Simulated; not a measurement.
# Collinear magnetic orders of YTiGe

Aim: find out whether YTiGe carries moments, and which collinear order costs least.

Program: an electronic-structure code. Level of theory: PBEsol; plane-wave spin-polarised DFT, collinear, default PAW files, self-consistent single point. Results are calculated unless marked as measured.

**1. Set-up**

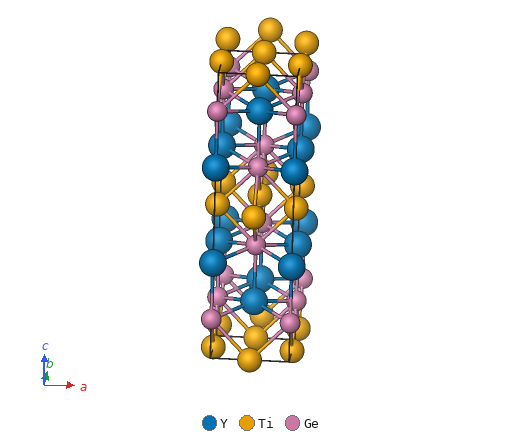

The starting structure, seen slightly off an axis (yttrium blue, titanium orange, germanium pink). 1×2×1 cells are drawn. This picture shows the conventional cell, with its axes. Some periodic images of atoms are drawn too.

Structure file:

```cif
data_structure
_symmetry_space_group_name_H-M 'P 1'
_symmetry_Int_Tables_number 1
_cell_length_a 8.1485
_cell_length_b 8.1485
_cell_length_c 8.1485
_cell_angle_alpha 151.228
_cell_angle_beta 151.228
_cell_angle_gamma 41.141
_cell_volume 125.07
loop_
_atom_site_label
_atom_site_type_symbol
_atom_site_fract_x
_atom_site_fract_y
_atom_site_fract_z
_atom_site_occupancy
Y1 Y 0.33300 0.33300 0.00000 1
Y2 Y 0.66700 0.66700 0.00000 1
Ti3 Ti 0.50000 0.00000 0.50000 1
Ti4 Ti 0.00000 0.50000 0.50000 1
Ge5 Ge 0.13600 0.13600 0.00000 1
Ge6 Ge 0.86400 0.86400 0.00000 1
```

**2. Start 1: ferro ++**

A self-consistent run from these starting moments shows which magnetic state they lead to.

All moments start parallel, the simplest order.

File input.yaml:

```yaml
crystal:
  lattice:
    - [-2.0245, 2.0245, 7.629]
    - [2.0245, -2.0245, 7.629]
    - [2.0245, 2.0245, -7.629]
  atoms:
    - { symbol: "Y", position: [0.333, 0.333, 0.0] }
    - { symbol: "Y", position: [0.667, 0.667, 0.0] }
    - { symbol: Ti, position: [0.5, 0.0, 0.5], spin: 1.0 }
    - { symbol: Ti, position: [0.0, 0.5, 0.5], spin: 1.0 }
    - { symbol: Ge, position: [0.136, 0.136, 0.0] }
    - { symbol: Ge, position: [0.864, 0.864, 0.0] }
magnetization:
  spin_polarized: true
kpoints:
  mp_grid: { grid: [16, 16, 16] }
hamiltonian:
  xc: pbesol
scf:
  occupations: { method: fermi_dirac, width: 0.15 }
checkpoint:
  write: ground.run
  compress: false
  write_wavefunctions: false
  write_every: 100000
```

Command:

```
$ dft run input.yaml --threads 4 --pin off --max-ram 8192MiB --backend cpu --events-out ev --progress --plain --runs-dir out
```

Numbers of over 12 decimals in the logs are rounded to 6 here.

What it wrote:

```text
basis.fft_grid_basis auto: the FFT boxes are laid along the combinations [[1, 0, 1], [0, 1, 1], [0, 0, 1]] of the cell's own vectors, 4.049, 4.049 and 8.149 Å long. The dense box has 30×30×60 points. Along the cell's own vectors, as sized, it would have 60×60×60, 4.00 times as many. Of the 16 symmetry operations that the crystal satisfies within crystal.symmetry.tolerance (time reversal apart; of a slab, those that k [...]
band count auto-derived: 47 (N_el = 74.0; filled up to band 37; 46 by the electrons, moments and atoms)
Engine: dft, x86_64-unknown-linux-gnu
Pseudopotentials: kind: paw
Pseudopotential: Y, paw, valence charge 11, recommended cutoff 420 eV (normal), Y.paw
Pseudopotential: Ti, paw, valence charge 12, recommended cutoff 420 eV (normal), Ti.paw
Pseudopotential: Ge, paw, valence charge 14, recommended cutoff 420 eV (normal), Ge.paw
Functional definition: PBEsol
  exchange = pbesol_x
  correlation = pbesol_c
Crystal: 6 atoms, lattice volume = 125.073 Å³
Basis set: ecut = 420 eV, 2477 PW (Γ), FFT grids on a1+a3, a2+a3, a3
Bands: 47, of which v1, the nominal top of the filled ones, is band 37 counted from 1 (36 counted from 0)
Symmetry: 16 space group operations
Space group: I4/mmm (ITA 139), of the structure as read, at distance tolerance 5.0e-5 Å
Magnetic group: BNS 139.531 (UNI 1191), of the structure as read, at distance tolerance 5.0e-5 Å
k-points: 349 of 4096
Non-local potential: Y, projectors of the file, l = 0: 3, l = 1: 2, l = 2: 2, l = 3: 1
Non-local potential: Ti, projectors of the file, l = 0: 3, l = 1: 2, l = 2: 3, l = 3: 1
Non-local potential: Ge, projectors of the file, l = 0: 2, l = 1: 2, l = 2: 3, l = 3: 1
PAW form: soft (Blöchl's): semilocal exchange-correlation on the pseudo side does not see the compensation charge
PAW frozen core: Y, regenerated for the run's functional, and the local potential with it (the file was generated under x = pbe(κ = 0.804, μ = 0.219515), c = pbe(β = 0.066725))
PAW frozen core: Ti, regenerated for the run's functional, and the local potential with it (the file was generated under x = pbe(κ = 0.804, μ = 0.219515), c = pbe(β = 0.066725))
PAW frozen core: Ge, regenerated for the run's functional, and the local potential with it (the file was generated under x = pbe(κ = 0.804, μ = 0.219515), c = pbe(β = 0.066725))
PAW one-centre angular grid: Y, 590 points (default); XC on 64 Gauss nodes
PAW one-centre angular grid: Ti, 590 points (default); XC on 64 Gauss nodes
PAW one-centre angular grid: Ge, 590 points (default); XC on 64 Gauss nodes
Initial density: superposition of atomic densities (chi_scale 0.1, normalization cell, long waves kept (reshape's long-wave potential 0.06 eV rms))
Starting moments: Σ|m| = 2 μB on 2 of 6 sites
Initial wavefunctions: pseudopotential atomic-orbital guess
Functional: x = pbesol(κ = 0.804, μ = 0.123457), c = pbesol(β = 0.046)
SCF iter   1: F=—  HF=-21049.902569 eV  |F-HF|=—  |Δ(HF+E_count)|=         —  Δρ=2.97e-2 (↑2.44e-2 ↓2.97e-2)  dr2=7.71e0  dr2_m=5.16e-1  M=0.598 μB ∫|m|=0.663 μB  β_m=0.30  ethr=3.10e-3  ⟨swp⟩=5.8  Hψ=129830  notcnv=0
Mixer restart at iter 1: flushing history
preconditioner: auto → Kerker (q_TF=auto, 2.500 Å⁻¹)  [metal: Δε(μ)=0.000 eV  Ē_g=16.104 eV  σ=0.150 eV  W_gap=0.00  n_scr=34 (ndim 8)  ℏωp=24.4 eV  f_vac=0.000  D(μ)=6.58/eV (n_scr^D=50)]
spin=Collinear: Kerker preconditioning applied to the charge; magnetization (m = ρ↑ − ρ↓) channel mixes plain (no charge-response kernel on spin).
SCF iter   2: F=—  HF=-21049.822986 eV  |F-HF|=—  |Δ(HF+E_count)|=   7.96e-2  Δρ=2.22e-2 (↑1.80e-2 ↓2.22e-2)  dr2=5.86e0  dr2_m=2.59e-1  M=0.603 μB ∫|m|=0.662 μB  β_m=0.65  ethr=3.10e-3  ⟨swp⟩=1.8  Hψ=40459  notcnv=0
SCF iter   3: F=—  HF=-21049.136047 eV  |F-HF|=—  |Δ(HF+E_count)|=   6.87e-1  Δρ=5.34e-3 (↑5.34e-3 ↓5.05e-3)  dr2=1.58e-1  dr2_m=3.82e-4  M=0.483 μB ∫|m|=0.511 μB  β_m=0.58  ethr=3.10e-3  ⟨swp⟩=3.4  Hψ=67560  notcnv=0
SCF iter   4: F=—  HF=-21049.158482 eV  |F-HF|=—  |Δ(HF+E_count)|=   2.24e-2  Δρ=3.44e-3 (↑2.77e-3 ↓3.44e-3)  dr2=7.24e-2  dr2_m=8.08e-4  M=0.453 μB ∫|m|=0.475 μB  β_m=0.73  ethr=2.13e-4  ⟨swp⟩=2.1  Hψ=62501  notcnv=0
SCF iter   5: F=—  HF=-21049.247956 eV  |F-HF|=—  |Δ(HF+E_count)|=   8.95e-2  Δρ=1.10e-3 (↑1.10e-3 ↓9.22e-4)  dr2=8.07e-3  dr2_m=2.91e-5  M=0.459 μB ∫|m|=0.478 μB  β_m=0.80  ethr=9.78e-5  ⟨swp⟩=2.1  Hψ=64196  notcnv=0
SCF iter   6: F=—  HF=-21049.246739 eV  |F-HF|=—  |Δ(HF+E_count)|=   1.22e-3  Δρ=5.54e-4 (↑5.54e-4 ↓2.88e-4)  dr2=1.49e-3  dr2_m=5.89e-5  M=0.446 μB ∫|m|=0.463 μB  β_m=0.85  ethr=1.09e-5  ⟨swp⟩=2.0  Hψ=53906  notcnv=0
SCF iter   7: F=—  HF=-21049.246411 eV  |F-HF|=—  |Δ(HF+E_count)|=   3.29e-4  Δρ=4.12e-4 (↑1.15e-4 ↓4.12e-4)  dr2=5.53e-4  dr2_m=5.12e-5  M=0.426 μB ∫|m|=0.442 μB  β_m=0.93  ethr=2.01e-6  ⟨swp⟩=2.0  Hψ=41796  notcnv=0
SCF iter   8: F=—  HF=-21049.246574 eV  |F-HF|=—  |Δ(HF+E_count)|=   1.63e-4  Δρ=2.49e-4 (↑2.49e-4 ↓1.55e-4)  dr2=6.90e-5  dr2_m=4.47e-5  M=0.409 μB ∫|m|=0.425 μB  β_m=0.96  ethr=7.48e-7  ⟨swp⟩=2.0  Hψ=41132  notcnv=0
SCF iter   9: F=—  HF=-21049.246605 eV  |F-HF|=—  |Δ(HF+E_count)|=   3.16e-5  Δρ=2.55e-4 (↑2.55e-4 ↓1.69e-4)  dr2=5.91e-5  dr2_m=5.02e-5  M=0.388 μB ∫|m|=0.403 μB  β_m=0.85  ethr=9.32e-8  ⟨swp⟩=2.0  Hψ=39485  notcnv=0
SCF iter  10: F=-21049.246666 eV  HF=-21049.246693 eV  |F-HF|=2.71e-5  |Δ(HF+E_count)|=   8.76e-5  Δρ=1.50e-4 (↑1.50e-4 ↓1.11e-4)  dr2=3.05e-5  dr2_m=1.84e-5  M=0.308 μB ∫|m|=0.320 μB  β_m=0.73  ethr=7.99e-8  ⟨swp⟩=2.1  Hψ=61148  notcnv=0
SCF iter  11: F=-21049.246745 eV  HF=-21049.246763 eV  |F-HF|=1.83e-5  |Δ(HF+E_count)|=   7.05e-5  Δρ=1.15e-4 (↑1.15e-4 ↓6.40e-5)  dr2=2.61e-5  dr2_m=8.58e-6  M=0.221 μB ∫|m|=0.229 μB  β_m=0.97  ethr=4.13e-8  ⟨swp⟩=2.6  Hψ=62554  notcnv=0
SCF iter  12: F=-21049.246821 eV  HF=-21049.246827 eV  |F-HF|=6.10e-6  |Δ(HF+E_count)|=   6.35e-5  Δρ=4.95e-5 (↑4.95e-5 ↓2.84e-5)  dr2=7.99e-6  dr2_m=1.46e-6  M=0.094 μB ∫|m|=0.098 μB  β_m=0.99  ethr=3.52e-8  ⟨swp⟩=3.0  Hψ=68090  notcnv=0
SCF iter  13: F=-21049.246839 eV  HF=-21049.246840 eV  |F-HF|=9.29e-7  |Δ(HF+E_count)|=   1.32e-5  Δρ=1.07e-5 (↑1.07e-5 ↓9.30e-6)  dr2=1.08e-6  dr2_m=2.34e-8  M=0.014 μB ∫|m|=0.014 μB  β_m=0.99  ethr=1.08e-8  ⟨swp⟩=3.1  Hψ=69121  notcnv=0
SCF iter  14: F=-21049.246840 eV  HF=-21049.246840 eV  |F-HF|=4.30e-8  |Δ(HF+E_count)|=   1.61e-7  Δρ=3.04e-6 (↑2.41e-6 ↓3.04e-6)  dr2=5.26e-8  dr2_m=1.73e-9  M=0.003 μB ∫|m|=0.003 μB  β_m=0.99  ethr=1.46e-9  ⟨swp⟩=2.1  Hψ=61567  notcnv=0
SCF iter  15: F=-21049.246840 eV  HF=-21049.246840 eV  |F-HF|=9.13e-10  |Δ(HF+E_count)|=   1.03e-8  Δρ=7.76e-7 (↑7.67e-7 ↓7.76e-7)  dr2=1.89e-9  dr2_m=2.50e-10  M=0.001 μB ∫|m|=0.001 μB  β_m=0.98  ethr=7.11e-11  ⟨swp⟩=2.1  Hψ=60099  notcnv=0
SCF iter  16: F=-21049.246840 eV  HF=-21049.246840 eV  |F-HF|=4.56e-9  |Δ(HF+E_count)|=   1.72e-9  Δρ=6.94e-7 (↑6.80e-7 ↓6.94e-7)  dr2=4.55e-9  dr2_m=4.16e-11  M=0.000 μB ∫|m|=0.000 μB  ethr=2.56e-12  ⟨swp⟩=1.0  Hψ=97082  notcnv=0
SCF 1 converged in 16 iterations: F = -21049.246840 eV  dr2 = 4.55e-9
  greatest PAW one-centre occupation: 0.999 electrons in one spin orbital (limit 2), on the Ti atom at site 3 (counted from 0), in its partial waves of l = 0
at 1 of the mixer's solves, the last at iteration 9, it left a direction of its history that read negative out of its fit and stepped the other way along it
WARN: the starting moments were not kept: the SCF closed with an absolute magnetisation of 3.6e-4 μB, where they sum to 2 μB in size (2 sites). That is at most 0.1 of that sum. Measured as dr2_m measures the in/out step, that magnetisation stands 1.3e-8 eV from none, at or under the dr2_threshold of 1.0e-7 eV: it is no larger than a step whose dr2_m would equal this threshold. The system may hold no moment; this SCF  [...]
SCF converged after 16 iterations
Magnetization: 0.0004 μB (37.0002 up, 36.9998 down)
Absolute magnetization: 0.0004 μB (∫|ρ↑−ρ↓|, with the PAW one-centre terms)
Spin contamination: 0.0000 ħ² per cell (⟨S²⟩ above its minimum at these occupations)
Per-site moments (μB) at R_I (Å): [(1.536951572521153e-5, 1.197027), (1.5369515725070083e-5, 1.197027), (0.000106633, 1.181019), (0.000106633, 1.181019), (-3.1521426973055583e-6, 1.195865), (-3.152142697178267e-6, 1.195865)]
Free energy (F): -21049.246840 eV
Harris-Foulkes:  -21049.246840 eV  (|F-HF|=4.56e-9)
Internal energy: -21048.677649 eV  (E = F + TS)
E sigma→0 (E₀):  -21048.962245 eV
Entropy (-TS):   -0.569191 eV (-94.865 meV/atom)
Fermi energy:    11.705039 eV
--- Per-component energies (eV) ---
  E_band       = -720.737253
  E_kinetic    = 1382.185782
  E_local      = -7605.385982  (includes V_loc(G=0)·N_el)
  E_nonlocal   = 962.858099
  E_hartree    = 3195.089853
  E_xc         = -689.858382
  E_vxc        = -772.912840  (∫ρ·V_xc dr)
  E_paw        = -11550.549628  (= ΣΔE_a)
  E_vpaw       = -1077.665487  (= ΣTr[D̂ρ^β])
  E_aug_tail   = 0.000789  (compensation charges beyond the density's cutoff)
  E_ewald      = -6745.430367
  E_core_change = 2.412187  (= ΣΔE_core)
  E_smearing   = -0.569191  (= −TS)
  E_closure    = 0.000000  (closes the sum)
  Σ components = -21049.246840   (vs F -21049.246840, Δ=0.00e0)
```

Run time: 66 s. Hardware: 4 threads of Intel Xeon 6975P-C (Granite Rapids), shared host; peak memory 2.5 GiB.

Reading the cycles: dr2 is the Hartree energy of the density residual (eV), the measure of convergence; HF is the Harris–Foulkes estimate of the energy, which meets the free energy F at convergence.

Site moment by atom:

```
atom  site moment (μB)
  Y1            0.0000
  Y2            0.0000
 Ti3            0.0001
 Ti4            0.0001
 Ge5            0.0000
 Ge6            0.0000
```

The run ends non-magnetic by the rule used here (no moment over 0.15 μB; the largest is 0.000).

(Continued in part 2 of 2.)

[Logs and program files are shortened in this print: banners, set-up blocks, solver, clock and traceback lines can be left out without a mark of their own.]

[Logs are printed without paths, hosts, clocks, repeated set-up lines and the standing remarks that a program may print on its own settings, such as how far it seeks lower states.]

[Hosts, paths, dates, database ids (printed as entryN), source tags and the programs' standing remarks are cut or masked in the printed files.]

[Where a cell is said to come from a database of computed structures, the database is the Materials Project.]
